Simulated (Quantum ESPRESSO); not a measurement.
# Monolayer T-HfS2: surface electronic structure, part 4 of 6

How far below the vacuum do the levels of monolayer T-HfS2 lie, and where along the normal do they sit?

Quantum ESPRESSO 7.5; DFT, PBEsol, plane waves, ultrasoft GBRV pseudopotentials, scalar-relativistic (the session's first sound run).

So far, ionisation potential, upper face (eV): step 4 (planar potential and vacuum level) 6.43.

### Step 6. With spin–orbit coupling: self-consistent run

This step: DFT, PBEsol, plane waves, norm-conserving PseudoDojo pseudopotentials, with spin-orbit coupling (Quantum ESPRESSO 7.5).

Spin–orbit coupling splits and shifts levels of heavy atoms, so the bands are solved again with spinors.

Contents of scf.in:

```
&control
  calculation = 'scf'
  prefix = 'pes'
  outdir = './tmp'
  pseudo_dir = './pp'
  tprnfor = .true.
/
&system
  ibrav = 0
  nat = 3
  ntyp = 2
  ecutwfc = 58.0
  ecutrho = 232.0
  occupations = 'smearing'
  nbnd = 40
  smearing = 'fd'
  degauss = 0.00147
  noncolin = .true.
  lspinorb = .true.
/
&electrons
  conv_thr = 1.8e-08
  mixing_beta = 0.3
  electron_maxstep = 120
  mixing_mode = 'local-TF'
/
ATOMIC_SPECIES
S 32.0600 S.upf
Hf 178.4900 Hf.upf
CELL_PARAMETERS angstrom
 3.639663910 0.000000000 0.000000000
 -1.819831950 3.152039930 0.000000000
 0.000000000 0.000000000 17.858804400
ATOMIC_POSITIONS crystal
S 0.333333330 0.666666670 0.579537570
Hf 0.000000000 0.000000000 0.500000000
S 0.666666670 0.333333330 0.420462430
K_POINTS automatic
12 12 1 0 0 0
```

Launch:

```
$ OMP_NUM_THREADS=1 mpirun -n 4 pw.x -nk 4 -in scf.in > scf.out
```

What it wrote:

```text
[banner, memory and clock lines left out]
Program PWSCF v.7.5 starts

          URL

     Message from routine setup:
     using ibrav=0 with symmetry is DISCOURAGED, use correct ibrav instead

     G-vector sticks info

     bravais-lattice index     =            0
     lattice parameter (alat)  =       6.8780  a.u.
     unit-cell volume          =    1382.6173 (a.u.)^3
     number of atoms/cell      =            3
     number of atomic types    =            2
     number of electrons       =        24.00
     number of Kohn-Sham states=           40
     kinetic-energy cutoff     =      58.0000  Ry
     charge density cutoff     =     232.0000  Ry
     scf convergence threshold =      1.8E-08
     mixing beta               =       0.3000
     number of iterations used =            8  local-TF  mixing
     Exchange-correlation= PBESOL
                           (   1   4  10   8   0   0   0)
     Non magnetic calculation with spin-orbit

     celldm(1)=   6.877968  celldm(2)=   0.000000  celldm(3)=   0.000000
     celldm(4)=   0.000000  celldm(5)=   0.000000  celldm(6)=   0.000000

     crystal axes: (cart. coord. in units of alat)
               a(1) = (   1.000000   0.000000   0.000000 )
               a(2) = (  -0.500000   0.866025   0.000000 )
               a(3) = (   0.000000   0.000000   4.906718 )

     reciprocal axes: (cart. coord. in units 2 pi/alat)
               b(1) = (  1.000000  0.577351 -0.000000 )
               b(2) = (  0.000000  1.154701  0.000000 )
               b(3) = (  0.000000 -0.000000  0.203802 )

     PseudoPot. # 1 for S  read from file:
     ./pp/S.upf
     Pseudo is Norm-conserving + core correction, Zval =  6.0
     Generated using ONCVPSP code by D. R. Hamann
     Using radial grid of 1146 points, 10 beta functions with:
                l(1) =   0
                l(2) =   0
                l(3) =   1
                l(4) =   1
                l(5) =   1
                l(6) =   1
                l(7) =   2
                l(8) =   2
                l(9) =   2
               l(10) =   2

     PseudoPot. # 2 for Hf read from file:
     ./pp/Hf.upf
     Pseudo is Norm-conserving + core correction, Zval = 12.0
     Generated using ONCVPSP code by D. R. Hamann
     Using radial grid of 1696 points, 14 beta functions with:
                l(1) =   0
                l(2) =   0
                l(3) =   1
                l(4) =   1
                l(5) =   1
                l(6) =   1
                l(7) =   2
                l(8) =   2
                l(9) =   2
               l(10) =   2
               l(11) =   3
               l(12) =   3
               l(13) =   3
               l(14) =   3

     atomic species   valence    mass     pseudopotential
     S                 6.00    32.06000     S ( 1.00)
     Hf               12.00   178.49000     Hf( 1.00)

     12 Sym. Ops., with inversion, found

   Cartesian axes

     site n.     atom                  positions (alat units)
         1        S      tau(   1) = (  -0.0000000   0.5773500   2.8436274  )
         2        Hf     tau(   2) = (   0.0000000   0.0000000   2.4533590  )
         3        S      tau(   3) = (   0.5000000   0.2886750   2.0630906  )

     number of k points=    19  Fermi-Dirac smearing, width (Ry)=  0.0015
                       cart. coord. in units 2pi/alat
        k(    1) = (   0.0000000   0.0000000   0.0000000), wk =   0.0069444
        k(    2) = (   0.0000000   0.0962251   0.0000000), wk =   0.0416667
        k(    3) = (   0.0000000   0.1924502   0.0000000), wk =   0.0416667
        k(    4) = (   0.0000000   0.2886753   0.0000000), wk =   0.0416667
        k(    5) = (   0.0000000   0.3849004   0.0000000), wk =   0.0416667
        k(    6) = (   0.0000000   0.4811254   0.0000000), wk =   0.0416667
        k(    7) = (   0.0000000  -0.5773505   0.0000000), wk =   0.0208333
        k(    8) = (   0.0833333   0.1443376   0.0000000), wk =   0.0416667
        k(    9) = (   0.0833333   0.2405627   0.0000000), wk =   0.0833333
        k(   10) = (   0.0833333   0.3367878   0.0000000), wk =   0.0833333
        k(   11) = (   0.0833333   0.4330129   0.0000000), wk =   0.0833333
        k(   12) = (   0.0833333   0.5292380   0.0000000), wk =   0.0833333
        k(   13) = (   0.1666667   0.2886753   0.0000000), wk =   0.0416667
        k(   14) = (   0.1666667   0.3849004   0.0000000), wk =   0.0833333
        k(   15) = (   0.1666667   0.4811254   0.0000000), wk =   0.0833333
        k(   16) = (   0.1666667   0.5773505   0.0000000), wk =   0.0416667
        k(   17) = (   0.2500000   0.4330129   0.0000000), wk =   0.0416667
        k(   18) = (   0.2500000   0.5292380   0.0000000), wk =   0.0833333
        k(   19) = (   0.3333333   0.5773505   0.0000000), wk =   0.0138889

     Dense  grid:    82591 G-vectors     FFT dimensions: (  36,  36, 180)

     Initial potential from superposition of free atoms

     starting charge      23.9982, renormalised to      24.0000

     negative rho (up, down):  3.369E-05 0.000E+00
     Starting wfcs are   36 randomized atomic wfcs +    4 random wfcs

     per-process dynamical memory:   183.8 Mb

     Self-consistent Calculation

     iteration #  1     ecut=    58.00 Ry     beta= 0.30
     Davidson diagonalization with overlap
     ethr =  1.00E-02,  avg # of iterations =  6.4

     Threshold (ethr) on eigenvalues was too large:
     Diagonalizing with lowered threshold

     Davidson diagonalization with overlap
     ethr =  8.01E-04,  avg # of iterations =  2.1

     negative rho (up, down):  2.875E-08 0.000E+00

     total energy              =    -157.44874988 Ry
     estimated scf accuracy    <       0.19017775 Ry

     iteration #  2     ecut=    58.00 Ry     beta= 0.30
     Davidson diagonalization with overlap
     ethr =  7.92E-04,  avg # of iterations =  1.1

     negative rho (up, down):  7.425E-06 0.000E+00

     total energy              =    -157.40304293 Ry
     estimated scf accuracy    <       0.10429195 Ry

     iteration #  3     ecut=    58.00 Ry     beta= 0.30
     Davidson diagonalization with overlap
     ethr =  4.35E-04,  avg # of iterations =  5.7

     total energy              =    -157.42072811 Ry
     estimated scf accuracy    <       0.00639331 Ry

     iteration #  4     ecut=    58.00 Ry     beta= 0.30
     Davidson diagonalization with overlap
     ethr =  2.66E-05,  avg # of iterations =  7.8

     total energy              =    -157.42027887 Ry
     estimated scf accuracy    <       0.00310473 Ry

     iteration #  5     ecut=    58.00 Ry     beta= 0.30
     Davidson diagonalization with overlap
     ethr =  1.29E-05,  avg # of iterations =  6.0

     total energy              =    -157.42073642 Ry
     estimated scf accuracy    <       0.00057713 Ry

     iteration #  6     ecut=    58.00 Ry     beta= 0.30
     Davidson diagonalization with overlap
     ethr =  2.40E-06,  avg # of iterations =  5.4

     total energy              =    -157.42051615 Ry
     estimated scf accuracy    <       0.00049746 Ry

     iteration #  7     ecut=    58.00 Ry     beta= 0.30
     Davidson diagonalization with overlap
     ethr =  2.07E-06,  avg # of iterations =  9.3

     total energy              =    -157.42059325 Ry
     estimated scf accuracy    <       0.00030433 Ry

     iteration #  8     ecut=    58.00 Ry     beta= 0.30
     Davidson diagonalization with overlap
     ethr =  1.27E-06,  avg # of iterations =  1.1

     negative rho (up, down):  5.441E-04 0.000E+00

     total energy              =    -157.42049006 Ry
     estimated scf accuracy    <       0.00030303 Ry

     iteration #  9     ecut=    58.00 Ry     beta= 0.30
     Davidson diagonalization with overlap
     ethr =  1.26E-06,  avg # of iterations =  6.6

     negative rho (up, down):  2.055E-04 0.000E+00

     total energy              =    -157.42059662 Ry
     estimated scf accuracy    <       0.00006255 Ry

     iteration # 10     ecut=    58.00 Ry     beta= 0.30
     Davidson diagonalization with overlap
     ethr =  2.61E-07,  avg # of iterations =  7.0

     negative rho (up, down):  2.246E-04 0.000E+00

     total energy              =    -157.42060336 Ry
     estimated scf accuracy    <       0.00002496 Ry

     iteration # 11     ecut=    58.00 Ry     beta= 0.30
     Davidson diagonalization with overlap
     ethr =  1.04E-07,  avg # of iterations =  7.6

     negative rho (up, down):  5.475E-05 0.000E+00

     total energy              =    -157.42060530 Ry
     estimated scf accuracy    <       0.00000122 Ry

     iteration # 12     ecut=    58.00 Ry     beta= 0.30
     Davidson diagonalization with overlap
     ethr =  5.09E-09,  avg # of iterations =  5.2

     negative rho (up, down):  5.658E-06 0.000E+00

     total energy              =    -157.42060559 Ry
     estimated scf accuracy    <       0.00000034 Ry

     iteration # 13     ecut=    58.00 Ry     beta= 0.30
     Davidson diagonalization with overlap
     ethr =  1.41E-09,  avg # of iterations =  7.4

     negative rho (up, down):  7.486E-06 0.000E+00

     total energy              =    -157.42060586 Ry
     estimated scf accuracy    <       0.00000009 Ry

     iteration # 14     ecut=    58.00 Ry     beta= 0.30
     Davidson diagonalization with overlap
     ethr =  3.73E-10,  avg # of iterations =  2.3

     negative rho (up, down):  3.249E-06 0.000E+00

     total energy              =    -157.42060583 Ry
     estimated scf accuracy    <       0.00000002 Ry

     iteration # 15     ecut=    58.00 Ry     beta= 0.30
     Davidson diagonalization with overlap
     ethr =  9.93E-11,  avg # of iterations =  2.2

     End of self-consistent calculation

          k = 0.0000 0.0000 0.0000 ( 10407 PWs)   bands (ev):

   -63.6809 -63.6809 -37.9935 -37.9935 -30.2799 -30.2799 -30.1820 -30.1820
   -14.8561 -14.8561 -13.3672 -13.3672  -6.0594  -6.0594  -4.7378  -4.7378
    -4.7010  -4.7010  -2.8416  -2.8416  -2.0763  -2.0763  -1.9329  -1.9329
    -0.0056  -0.0056   0.0309   0.0309   0.8987   0.8987   3.3869   3.3869
     3.8278   3.8278   3.9060   3.9060   3.9198   3.9199   4.5654   4.5654

          k = 0.0000 0.0962 0.0000 ( 10355 PWs)   bands (ev):

   -63.6804 -63.6804 -37.9958 -37.9958 -30.2813 -30.2813 -30.1928 -30.1928
   -14.7740 -14.7740 -13.3758 -13.3758  -5.9719  -5.9719  -4.8874  -4.8874
    -4.6729  -4.6729  -2.6996  -2.6996  -2.5098  -2.5098  -2.1970  -2.1970
     0.0499   0.0499   0.2732   0.2732   1.0608   1.0608   3.3185   3.3185
     3.6275   3.6275   3.8140   3.8140   4.2446   4.2446   4.6892   4.6905

          k = 0.0000 0.1925 0.0000 ( 10349 PWs)   bands (ev):

   -63.6793 -63.6793 -38.0022 -38.0022 -30.2878 -30.2878 -30.2191 -30.2191
   -14.5430 -14.5430 -13.3984 -13.3984  -5.7393  -5.7393  -5.1832  -5.1832
    -4.5624  -4.5624  -3.5355  -3.5355  -2.6211  -2.6211  -2.4027  -2.4027
    -0.0844  -0.0844   0.7992   0.7992   1.4201   1.4201   2.9517   2.9517
     3.7467   3.7467   4.1873   4.1873   4.7013   4.7013   5.0904   5.0905

          k = 0.0000 0.2887 0.0000 ( 10308 PWs)   bands (ev):

   -63.6777 -63.6777 -38.0109 -38.0109 -30.3081 -30.3081 -30.2428 -30.2428
[...]
k = 0.0000 0.3849 0.0000 ( 10308 PWs)   bands (ev):

[...]
k = 0.0000 0.4811 0.0000 ( 10310 PWs)   bands (ev):

[...]
k = 0.0000-0.5774 0.0000 ( 10294 PWs)   bands (ev):

[...]
k = 0.0833 0.1443 0.0000 ( 10341 PWs)   bands (ev):

[...]
k = 0.0833 0.2406 0.0000 ( 10326 PWs)   bands (ev):

[...]
k = 0.0833 0.3368 0.0000 ( 10287 PWs)   bands (ev):

[...]
k = 0.0833 0.4330 0.0000 ( 10291 PWs)   bands (ev):

[...]
k = 0.0833 0.5292 0.0000 ( 10295 PWs)   bands (ev):

[...]
k = 0.1667 0.2887 0.0000 ( 10321 PWs)   bands (ev):

[...]
k = 0.1667 0.3849 0.0000 ( 10296 PWs)   bands (ev):

[...]
k = 0.1667 0.4811 0.0000 ( 10296 PWs)   bands (ev):

[...]
k = 0.1667 0.5774 0.0000 ( 10312 PWs)   bands (ev):

[...]
k = 0.2500 0.4330 0.0000 ( 10306 PWs)   bands (ev):

[...]
k = 0.2500 0.5292 0.0000 ( 10316 PWs)   bands (ev):

[...]
-4.9928  -4.9928  -4.0539  -4.0539  -3.8971  -3.8971  -3.4577  -3.4577
     0.5719   0.5719   1.4738   1.4738   1.9422   1.9422   3.5918   3.5918
     4.5685   4.5685   5.9374   5.9374   6.2534   6.2534   6.8859   6.8860

          k = 0.3333 0.5774 0.0000 ( 10254 PWs)   bands (ev):

   -63.6736 -63.6736 -38.0325 -38.0325 -30.3613 -30.3613 -30.2984 -30.2984
   -13.4078 -13.4078 -13.3104 -13.3104  -5.7863  -5.7863  -5.5811  -5.5811
    -5.3902  -5.3902  -3.8536  -3.8536  -3.8200  -3.8200  -3.7205  -3.7205
     0.6979   0.6979   1.5581   1.5581   1.7928   1.7928   3.9516   3.9516
     4.0255   4.0255   6.0565   6.0565   7.0588   7.0591   7.3789   7.3796

     the Fermi energy is    -1.3530 ev

!    total energy              =    -157.42060584 Ry
     estimated scf accuracy    <          2.9E-09 Ry
     smearing contrib. (-TS)   =      -0.00000000 Ry
     internal energy E=F+TS    =    -157.42060584 Ry

     The total energy is F=E-TS. E is the sum of the following terms:
     one-electron contribution =    -629.29158788 Ry
     hartree contribution      =     313.96801259 Ry
     xc contribution           =     -40.98676987 Ry
     ewald contribution        =     198.88973932 Ry

     convergence has been achieved in  15 iterations

     Forces acting on atoms (cartesian axes, Ry/au):

     atom    1 type  1   force =    -0.00000000    0.00000000    0.00134337
     atom    2 type  2   force =     0.00000000   -0.00000000    0.00000000
     atom    3 type  1   force =     0.00000000   -0.00000000   -0.00134337

     Total force =     0.001900     Total SCF correction =     0.000132

     XML data file, charge density, pseudopotentials, collected wavefunctions

                                        0.00s GPU  (     546 calls)
```

The job ended after 2.1 min (4 MPI ranks of Arm Neoverse V2, shared host; 8.4 min of CPU time).

Numbers from this step:

| Item | Value |
| --- | --- |
| free energy | -2141.8165 eV |
| Fermi energy | -1.353 eV |
| gap on the k-mesh | 1.229 eV |

### Step 7. With spin–orbit coupling: planar potential

pp.x writes the bare plus Hartree potential and average.x takes its planar mean, whose flat part in the vacuum is the vacuum level.

Contents of pp.in:

```
&inputpp
  prefix = 'pes'
  outdir = './tmp'
  filplot = 'v.dat'
  plot_num = 11
/
```

Contents of average.in:

```
1
v.dat
1.0
400
3
3.779
```

Launch:

```
$ OMP_NUM_THREADS=1 pp.x -in pp.in > pp.out
$ OMP_NUM_THREADS=1 average.x < average.in > average.out
```

What it wrote:

```text
[banner, memory and clock lines left out]
Program POST-PROC v.7.5 starts

          URL

     ./tmp/pes.save/

     IMPORTANT: XC functional enforced from input :
     Exchange-correlation= PBESOL
                           (   1   4  10   8   0   0   0)
     Any further DFT definition will be discarded
     Please, verify this is what you really want

     G-vector sticks info

     Calling punch_plot, plot_num =  11
     Writing data to file  v.dat
     Message from routine chdens:
     namelist plot not found or invalid, exiting
```

Wall time 1.5 s (1 MPI rank).

Numbers from this step:

```yaml
ionisation_potential_upper_face: 6.336 eV
upper_vacuum_level_less_the_lowest_empty_level_kohn_sham_affinity: 5.107 eV
ionisation_potential_lower_face: 6.336 eV
```

From the valence-band maximum. Planar mean, electrostatic potential against z:

| z (Å) | planar mean, electrostatic potential (eV) |
| --- | --- |
| 0 | 6.34 |
| 2 | 6.34 |
| 4 | 6.34 |
| 6 | 6.01 |
| 8 | -6.55 |
| 10 | -7.73 |
| 12 | 6.13 |
| 14 | 6.34 |
| 16 | 6.34 |

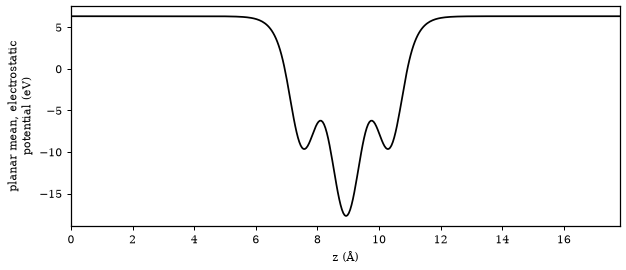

Planar mean, electrostatic potential, plotted against z.

[end of part 4 of 6]

[Logs are printed without paths, hosts, clocks, repeated set-up lines and the standing remarks that a program may print on its own settings, such as how far it seeks lower states.]

[Hosts, paths, dates, database ids (printed as entryN), source tags and the programs' standing remarks are cut or masked in the printed files.]

[Maps of the electrostatic potential energy from the unnamed code leave out the sawtooth potential of an applied field or a dipole correction, so their vacuum need not be flat; work functions include it.]
